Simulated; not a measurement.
# PS (doublet): correlated methods under varied settings

Aim: run PS (doublet) at one geometry under a spread of methods and options, and see what each costs and gives.

Computed with an electronic-structure code, Gaussian basis. Level: the settings change from run to run.

12 further runs of the same task are left out: 7 that didn't finish, 5 set aside as unsound or not needed.

## 1. The system

The geometry is a PBE0/def2-TZVP stationary point (not a proven minimum) of the parent state, kept for this charge and spin.

2 atoms, charge 0, spin multiplicity 2.

Atoms are counted from 1 here; the program's logs count them from 0.

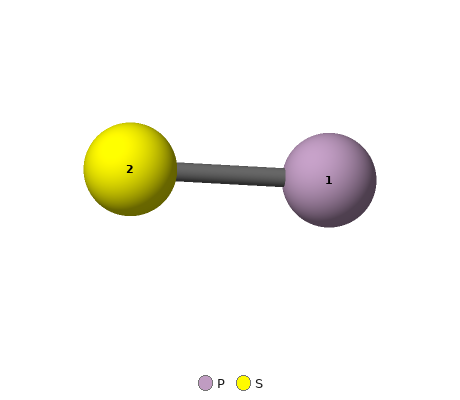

The geometry (phosphorus pink, sulfur yellow); atoms are numbered from 1 in the order of the file.

## 2. MRCISD+Q(5,5)/6-31G

Input file in.yaml:

```yaml
crystal:
  periodic: [false, false, false]
  atoms:
    - {symbol: P, position_ang: [0.000000, 0.000000, 0.000000]}
    - {symbol: S, position_ang: [0.000000, 0.000000, 2.137000]}
basis:
  gaussian: {orbitals: 6-31G}
magnetization: {spin_polarized: false, initial_magnetization: 1}
correlation: {method: fic_mrcisd_q, electrons: outside_noble_gas, active_space: {window: {electrons: 5, orbitals: 5}}}
scf: {lower_state_search: full}
```

Started as:

```console
$ dft run in.yaml --threads 1 --pin off --events-out ev --progress --plain --max-ram 2393MiB
```

Standard output:

```text
Functional definition: HF
  name "HF"
  cite "Fock, Z. Phys. 61, 126 (1930) doi:10.1007/BF01340294"
  parent pbe
  exchange = exact_x
  correlation = 0
285 factors; integrals over basis functions are off by at most 1.1e-4 eV
mean field evaluation 1: about -20084.5526 eV, gradient 1.5e1 eV
mean field evaluation 2: about -20084.5574 eV, gradient 1.5e1 eV
mean field evaluation 4: about -20085.5926 eV, gradient 1.3e0 eV
mean field evaluation 8: about -20085.6716 eV, gradient 2.8e-1 eV
mean field evaluation 16: about -20077.1449 eV, gradient 1.8e1 eV
mean field evaluation 32: about -20085.6757 eV, gradient 6.2e-3 eV
mean field evaluation 64: about -20085.3889 eV, gradient 3.9e-1 eV
mean field evaluation 96: about -20083.7841 eV, gradient 1.4e0 eV
mean field evaluation 128: about -20085.6757 eV, gradient 2.9e-3 eV
mean field -20085.67565698 eV, -738.1349658341 hartree, gradient 1.6e-6 eV, S^2 0.750000; 8 other end points of the search recorded, 0 dependent functions left out
reference -20085.67565698 eV, -738.1349658341 hartree; 16, 15 occupied and 10, 11 virtual orbitals, 285 factors
state -20087.70427558 eV, -738.2095161925 hartree
contracted CI cycle   1: correlation 0.00000000 eV, 0.0000000000 hartree, residual 8.11e0 eV
contracted CI cycle   2: correlation -1.54514926 eV, -0.0567831878 hartree, residual 1.76e0 eV
contracted CI cycle   3: correlation -1.65477376 eV, -0.0608118140 hartree, residual 7.07e-1 eV
contracted CI cycle   4: correlation -1.67524019 eV, -0.0615639413 hartree, residual 3.65e-1 eV
contracted CI cycle   5: correlation -1.68048736 eV, -0.0617567712 hartree, residual 1.58e-1 eV
contracted CI cycle   6: correlation -1.68121296 eV, -0.0617834369 hartree, residual 5.25e-2 eV
contracted CI cycle   7: correlation -1.68129294 eV, -0.0617863759 hartree, residual 1.62e-2 eV
contracted CI cycle   8: correlation -1.68130129 eV, -0.0617866826 hartree, residual 6.13e-3 eV
contracted CI cycle   9: correlation -1.68130275 eV, -0.0617867363 hartree, residual 2.86e-3 eV
contracted CI cycle  10: correlation -1.68130304 eV, -0.0617867471 hartree, residual 1.26e-3 eV
state -20087.70427558 eV, -738.2095161925 hartree; corrected -20089.50630264 eV, -738.2757394655 hartree
Total energy: -20089.50630264 eV, -738.2757394655 hartree
```

It took 1.4 s on 1 thread of Arm Neoverse V2, shared host.

From the report: 28 determinants; active occupations 1.94, 1.79, 1.00, 0.21, 0.06.

## 3. CCSD on UHF/6-31G*

Input file in.yaml:

```yaml
crystal:
  periodic: [false, false, false]
  atoms:
    - {symbol: P, position_ang: [0.000000, 0.000000, 0.000000]}
    - {symbol: S, position_ang: [0.000000, 0.000000, 2.137000]}
basis:
  gaussian: {orbitals: "6-31G*"}
magnetization: {spin_polarized: true, initial_magnetization: 1}
correlation: {method: ccsd, electrons: valence}
```

Same command.

Standard output:

```text
Functional definition: HF
  name "HF"
  cite "Fock, Z. Phys. 61, 126 (1930) doi:10.1007/BF01340294"
  parent pbe
  exchange = exact_x
  correlation = 0
331 factors; integrals over basis functions are off by at most 9.2e-4 eV
mean field evaluation 1: about -20085.7988 eV, gradient 1.2e1 eV
mean field evaluation 2: about -20085.8295 eV, gradient 1.2e1 eV
mean field evaluation 4: about -20086.9194 eV, gradient 1.6e0 eV
mean field evaluation 8: about -20086.9695 eV, gradient 4.6e-1 eV
mean field evaluation 16: about -20087.7821 eV, gradient 6.2e-1 eV
mean field evaluation 32: about -20087.7950 eV, gradient 4.7e-3 eV
mean field evaluation 64: about -20086.9880 eV, gradient 5.3e-6 eV
mean field evaluation 96: about -20087.1208 eV, gradient 3.8e0 eV
mean field evaluation 128: about -20086.6248 eV, gradient 7.8e-1 eV
mean field evaluation 160: about -20086.5240 eV, gradient 1.3e-4 eV
mean field evaluation 192: about -20084.1846 eV, gradient 9.6e0 eV
mean field evaluation 224: about -20087.0891 eV, gradient 8.9e-1 eV
mean field evaluation 256: about -20085.4500 eV, gradient 9.2e0 eV
mean field evaluation 288: about -20087.2860 eV, gradient 1.9e0 eV
mean field evaluation 320: about -20087.4101 eV, gradient 1.3e-2 eV
mean field evaluation 352: about -20087.4099 eV, gradient 6.0e-2 eV
mean field evaluation 384: about -20086.5034 eV, gradient 9.3e-1 eV
mean field evaluation 416: about -20086.8847 eV, gradient 9.6e-1 eV
mean field evaluation 448: about -20086.9874 eV, gradient 1.0e-1 eV
mean field evaluation 480: about -20086.8390 eV, gradient 8.6e-1 eV
mean field evaluation 512: about -20084.5523 eV, gradient 4.1e0 eV
mean field evaluation 544: about -20084.7220 eV, gradient 2.2e0 eV
mean field evaluation 576: about -20086.9560 eV, gradient 6.4e-1 eV
mean field evaluation 608: about -20086.3633 eV, gradient 3.3e0 eV
mean field evaluation 640: about -20084.8070 eV, gradient 4.9e-1 eV
mean field evaluation 672: about -20087.7811 eV, gradient 6.1e-1 eV
mean field evaluation 704: about -20084.5231 eV, gradient 2.4e0 eV
mean field evaluation 736: about -20085.7672 eV, gradient 3.6e0 eV
mean field evaluation 768: about -20083.4187 eV, gradient 2.2e-1 eV
mean field evaluation 800: about -20081.3143 eV, gradient 1.6e1 eV
mean field evaluation 832: about -20087.7950 eV, gradient 6.1e-3 eV
mean field evaluation 864: about -20084.9406 eV, gradient 9.2e0 eV
mean field evaluation 896: about -20087.4101 eV, gradient 9.1e-5 eV
mean field -20087.79498461 eV, -738.2128496879 hartree, gradient 2.8e-6 eV, S^2 1.526729; 16 other end points of the search recorded, 0 dependent functions left out
determinant -20087.79498461 eV, -738.2128496879 hartree, with singles and doubles -20093.70734070 eV, -738.4301247666 hartree
determinant -20087.41010115 eV, -738.1987054818 hartree, with singles and doubles -20093.59347395 eV, -738.4259402407 hartree
determinant -20086.52399945 eV, -738.1661418449 hartree, with singles and doubles -20091.89695063 eV, -738.3635941586 hartree
determinant -20084.81975665 eV, -738.1035120772 hartree, with singles and doubles -20090.63528209 eV, -738.3172286950 hartree
determinant -20084.79167451 eV, -738.1024800773 hartree, with singles and doubles -20090.39414047 eV, -738.3083669040 hartree
determinant -20084.62591936 eV, -738.0963886879 hartree, with singles and doubles -20090.39835310 eV, -738.3085217152 hartree
determinant -20087.79498461 eV, -738.2128496879 hartree, with singles and doubles -20093.74747300 eV, -738.4315996017 hartree
determinant -20087.41010115 eV, -738.1987054818 hartree, with singles and doubles -20093.67464527 eV, -738.4289232318 hartree
determinant -20086.98803688 eV, -738.1831949057 hartree, with singles and doubles -20093.72194611 eV, -738.4306615058 hartree
determinant -20086.98803688 eV, -738.1831949057 hartree, with singles and doubles -20093.72529884 eV, -738.4307847162 hartree
10 core orbitals not correlated: weight in the atoms' cores, before any rotation towards them, 1.000 or more for the frozen orbitals, at most 0.000 for the correlated occupied ones
reference -20087.79498461 eV, -738.2128496879 hartree; 6, 5 occupied and 22, 23 virtual orbitals, 331 factors
second order -4.71294506 eV of doubles, -0.00000000 eV of singles
cycle   1  -5.95248932 eV  change   -9.2e-7 eV  update   2.2e-6
Total energy: -20093.74747392 eV, -738.4315996354 hartree
```

Wall time 5 s (1 thread of Arm Neoverse V2, shared host).

From the report: ⟨S²⟩ of the determinant 1.527 (pure doublet: 0.75); correlation -5.9525 eV; T1 0.088; largest double amplitude 0.20. The determinant is far from a pure spin state, so its energy mixes those of several spin states (harmless only where they are near-degenerate, as at dissociation).

## 4. CASCI(5,5)/6-31G

Input file in.yaml:

```yaml
crystal:
  periodic: [false, false, false]
  atoms:
    - {symbol: P, position_ang: [0.000000, 0.000000, 0.000000]}
    - {symbol: S, position_ang: [0.000000, 0.000000, 2.137000]}
basis:
  gaussian: {orbitals: 6-31G}
magnetization: {spin_polarized: false, initial_magnetization: 1}
correlation: {active_space: {window: {electrons: 5, orbitals: 5}, fixed_orbitals: true}}
output: {forces: true}
```

The command is unchanged.

Standard output:

```text
Functional definition: HF
  name "HF"
  cite "Fock, Z. Phys. 61, 126 (1930) doi:10.1007/BF01340294"
  parent pbe
  exchange = exact_x
  correlation = 0
285 factors; integrals over basis functions are off by at most 1.1e-4 eV
mean field evaluation 1: about -20084.5526 eV, gradient 1.5e1 eV
mean field evaluation 2: about -20084.5574 eV, gradient 1.5e1 eV
mean field evaluation 4: about -20085.5926 eV, gradient 1.3e0 eV
mean field evaluation 8: about -20085.6716 eV, gradient 2.8e-1 eV
mean field evaluation 16: about -20077.1449 eV, gradient 1.8e1 eV
mean field evaluation 32: about -20085.6757 eV, gradient 6.2e-3 eV
mean field evaluation 64: about -20085.3889 eV, gradient 3.9e-1 eV
mean field -20085.67565698 eV, -738.1349658341 hartree, gradient 1.6e-6 eV, S^2 0.750000; 2 other end points of the search recorded, 0 dependent functions left out
reference -20085.67565698 eV, -738.1349658341 hartree; 16, 15 occupied and 10, 11 virtual orbitals, 285 factors
state -20086.81399591 eV, -738.1767990182 hartree
the calculation of the forces begins
Total energy: -20086.81399591 eV, -738.1767990182 hartree
Atom 0 at     0.000000     0.000000     0.000000 Å, force    -0.000000     0.000000     1.857364 eV/Å
Atom 1 at     0.000000     0.000000     2.137000 Å, force    -0.000000    -0.000000    -1.857364 eV/Å
Dipole moment:    -0.000000     0.000000    -0.190278 e Å
```

Run time: 0.48 s. Hardware: 1 thread of Arm Neoverse V2, shared host.

From the report: 24 determinants; active occupations 1.96, 1.80, 1.03, 0.20, 0.00.

## 5. NEVPT2(5,7)/6-31G

Input file in.yaml:

```yaml
crystal:
  periodic: [false, false, false]
  atoms:
    - {symbol: P, position_ang: [0.000000, 0.000000, 0.000000]}
    - {symbol: S, position_ang: [0.000000, 0.000000, 2.137000]}
basis:
  gaussian: {orbitals: 6-31G}
magnetization: {spin_polarized: false, initial_magnetization: 1}
hamiltonian: {pseudopotentials: {relativity: scalar}}
correlation: {method: sc_nevpt2, electrons: outside_noble_gas, active_space: {window: {electrons: 5, orbitals: 7}, states: [{multiplicity: 2, weights: [1, 1, 1]}, {multiplicity: 4, weights: [1]}], root: 0}}
output: {forces: true}
```

The command is unchanged.

Standard output:

```text
Functional definition: HF
  name "HF"
  cite "Fock, Z. Phys. 61, 126 (1930) doi:10.1007/BF01340294"
  parent pbe
  exchange = exact_x
  correlation = 0
495 factors; integrals over basis functions are off by at most 3.0e-8 eV
mean field evaluation 1: about -20130.7345 eV, gradient 1.5e1 eV
mean field evaluation 2: about -20130.7381 eV, gradient 1.5e1 eV
mean field evaluation 4: about -20131.7809 eV, gradient 1.3e0 eV
mean field evaluation 8: about -20131.8606 eV, gradient 2.8e-1 eV
mean field evaluation 16: about -20123.3479 eV, gradient 1.8e1 eV
mean field evaluation 32: about -20131.8584 eV, gradient 3.7e-1 eV
mean field evaluation 64: about -20131.5781 eV, gradient 3.8e-1 eV
mean field -20131.86470281 eV, -739.8323819602 hartree, gradient 2.6e-6 eV, S^2 0.750000; 2 other end points of the search recorded, 0 dependent functions left out
reference -20131.86470281 eV, -739.8323819602 hartree; 16, 15 occupied and 10, 11 virtual orbitals, 495 factors
state -20133.53538513 eV, -739.8937784030 hartree
state -20133.48898924 eV, -739.8920733855 hartree
state -20131.36544112 eV, -739.8140344317 hartree
state -20133.53538513 eV, -739.8937784030 hartree; corrected -20135.31185833 eV, -739.9590625890 hartree
state -20133.48898924 eV, -739.8920733855 hartree; corrected -20135.29221742 eV, -739.9583407991 hartree
state -20131.36544112 eV, -739.8140344317 hartree; corrected -20132.91909956 eV, -739.8711303261 hartree
state -20132.12958126 eV, -739.8421160637 hartree
state -20132.12958126 eV, -739.8421160637 hartree; corrected -20133.63531634 eV, -739.8974508074 hartree
the calculation of the forces begins
Total energy: -20135.31185833 eV, -739.9590625890 hartree
Relativity: scalar
Atom 0 at     0.000000     0.000000     0.000000 Å, force    -0.000000     0.000000     1.184671 eV/Å
Atom 1 at     0.000000     0.000000     2.137000 Å, force     0.000000    -0.000000    -1.184671 eV/Å
Dipole moment:     0.000000     0.000000    -0.212456 e Å
```

Run time: 7 s. Hardware: 1 thread of Arm Neoverse V2, shared host.

From the report: 735 determinants; active occupations (of the averaged states) 1.81, 1.51, 0.90, 0.76, 0.01, 0.01, 0.00.

## 6. BCCD on ROHF/def2-SVP

Input file in.yaml:

```yaml
crystal:
  periodic: [false, false, false]
  atoms:
    - {symbol: P, position_ang: [0.000000, 0.000000, 0.000000]}
    - {symbol: S, position_ang: [0.000000, 0.000000, 2.137000]}
basis:
  gaussian: {orbitals: def2-SVP}
magnetization: {spin_polarized: false, initial_magnetization: 1}
correlation: {method: bccd, electrons: valence}
accuracy: high
output: {forces: true}
```

Launched as before.

Standard output:

```text
Functional definition: HF
  name "HF"
  cite "Fock, Z. Phys. 61, 126 (1930) doi:10.1007/BF01340294"
  parent pbe
  exchange = exact_x
  correlation = 0
578 factors; integrals over basis functions are off by at most 3.7e-9 eV
mean field evaluation 1: about -20080.3473 eV, gradient 1.6e1 eV
mean field evaluation 2: about -20080.3524 eV, gradient 1.6e1 eV
mean field evaluation 4: about -20081.3937 eV, gradient 1.9e0 eV
mean field evaluation 8: about -20081.4735 eV, gradient 1.7e-1 eV
mean field evaluation 16: about -20080.3468 eV, gradient 1.6e1 eV
mean field evaluation 32: about -20081.4747 eV, gradient 1.2e-8 eV
mean field evaluation 64: about -20081.4217 eV, gradient 1.7e0 eV
mean field evaluation 96: about -20078.1493 eV, gradient 6.4e0 eV
mean field evaluation 128: about -20074.2081 eV, gradient 2.1e-4 eV
mean field evaluation 160: about -20081.4686 eV, gradient 3.7e-1 eV
mean field evaluation 192: about -20076.8094 eV, gradient 3.4e-1 eV
mean field evaluation 224: about -20077.4605 eV, gradient 7.0e0 eV
mean field -20081.47470563 eV, -737.9805837194 hartree, gradient 9.2e-8 eV, S^2 0.750000; 5 other end points of the search recorded, 0 dependent functions left out
mean field evaluation 256: about -20082.3864 eV, gradient 2.7e-4 eV
mean field evaluation 288: about -20082.3864 eV, gradient 7.1e-6 eV
mean field evaluation 320: about -20081.7731 eV, gradient 1.3e0 eV
mean field evaluation 352: about -20081.5855 eV, gradient 1.9e0 eV
determinant -20081.47470563 eV, -737.9805837194 hartree, with singles and doubles -20088.56622335 eV, -738.2411921889 hartree
determinant -20079.27422943 eV, -737.8997177105 hartree, with singles and doubles -20085.48381262 eV, -738.1279156838 hartree
determinant -20081.29063248 eV, -737.9738191559 hartree, with singles and doubles -20088.57109408 eV, -738.2413711849 hartree
determinant -20081.29063248 eV, -737.9738191559 hartree, with singles and doubles -20088.57375746 eV, -738.2414690624 hartree
determinant -20081.47470563 eV, -737.9805837194 hartree, with singles and doubles -20088.56671362 eV, -738.2412102061 hartree
unrestricted determinant -20082.38639040 eV, -738.0140875166 hartree, S^2 1.5235
10 core orbitals not correlated: weight in the atoms' cores, before any rotation towards them, 1.000 or more for the frozen orbitals, at most 0.000 for the correlated occupied ones
reference -20081.47470563 eV, -737.9805837194 hartree; 6, 5 occupied and 20, 21 virtual orbitals, 578 factors
second order -6.41087140 eV of doubles, -0.07380218 eV of singles
cycle   1  -7.02354610 eV  change    6.8e-2 eV  update   5.1e-2
cycle   2  -7.04359262 eV  change   -2.0e-2 eV  update   2.7e-2
cycle   3  -7.05380862 eV  change   -1.0e-2 eV  update   7.4e-3
cycle   4  -7.04825829 eV  change    5.6e-3 eV  update   3.8e-3
cycle   5  -7.04988878 eV  change   -1.6e-3 eV  update   3.2e-3
cycle   6  -7.05168421 eV  change   -1.8e-3 eV  update   2.3e-3
cycle   7  -7.05153514 eV  change    1.5e-4 eV  update   1.4e-3
cycle   8  -7.05219844 eV  change   -6.6e-4 eV  update   8.8e-4
cycle   9  -7.05279306 eV  change   -5.9e-4 eV  update   5.3e-4
cycle  10  -7.05338719 eV  change   -5.9e-4 eV  update   3.0e-4
cycle  11  -7.05340358 eV  change   -1.6e-5 eV  update   1.6e-4
cycle  12  -7.05350876 eV  change   -1.1e-4 eV  update   6.3e-5
cycle  13  -7.05350794 eV  change    8.2e-7 eV  update   2.5e-5
cycle  14  -7.05352186 eV  change   -1.4e-5 eV  update   1.5e-5
cycle  15  -7.05352397 eV  change   -2.1e-6 eV  update   8.8e-6
cycle  16  -7.05352447 eV  change   -5.0e-7 eV  update   4.1e-6
cycle  17  -7.05352436 eV  change    1.1e-7 eV  update   1.8e-6
cycle  18  -7.05352475 eV  change   -3.9e-7 eV  update   4.9e-7
cycle  19  -7.05352468 eV  change    7.3e-8 eV  update   2.2e-7
cycle  20  -7.05352490 eV  change   -2.2e-7 eV  update   9.3e-8
cycle  21  -7.05352498 eV  change   -8.0e-8 eV  update   6.0e-8
cycle  22  -7.05352387 eV  change    1.1e-6 eV  update   2.8e-7
cycle  23  -7.05352415 eV  change   -2.8e-7 eV  update   1.3e-7
cycle  24  -7.05352396 eV  change    1.9e-7 eV  update   5.3e-8
cycle  25  -7.05352391 eV  change    4.8e-8 eV  update   2.1e-8
cycle  26  -7.05352390 eV  change    7.9e-9 eV  update   1.2e-8
cycle  27  -7.05352391 eV  change   -2.7e-9 eV  update   1.0e-8
cycle  28  -7.05352391 eV  change   -3.3e-9 eV  update   7.6e-9
cycle  29  -7.05352391 eV  change    3.7e-9 eV  update   3.9e-9
cycle  30  -7.05352391 eV  change   -2.6e-9 eV  update   1.6e-9
cycle  31  -7.05352391 eV  change   5.5e-10 eV  update  6.1e-10
WARN: the results are in doubt because among natural orbitals full CI differs from the method by -0.159 eV
the calculation of the forces begins
Total energy: -20088.52822954 eV, -738.2397959420 hartree
Atom 0 at     0.000000     0.000000     0.000000 Å, force    -0.000000     0.000000     4.224307 eV/Å
Atom 1 at     0.000000     0.000000     2.137000 Å, force     0.000000    -0.000000    -4.224307 eV/Å
Dipole moment:     0.000000     0.000000    -0.211616 e Å
In doubt: among natural orbitals full CI differs from the method by -0.159 eV
```

It took 5.5 s on 1 thread of Arm Neoverse V2, shared host.

From the report: correlation -7.0535 eV; largest double amplitude 0.18. The program marks this result as in doubt; its last lines say why.

[end of part 1 of 2]
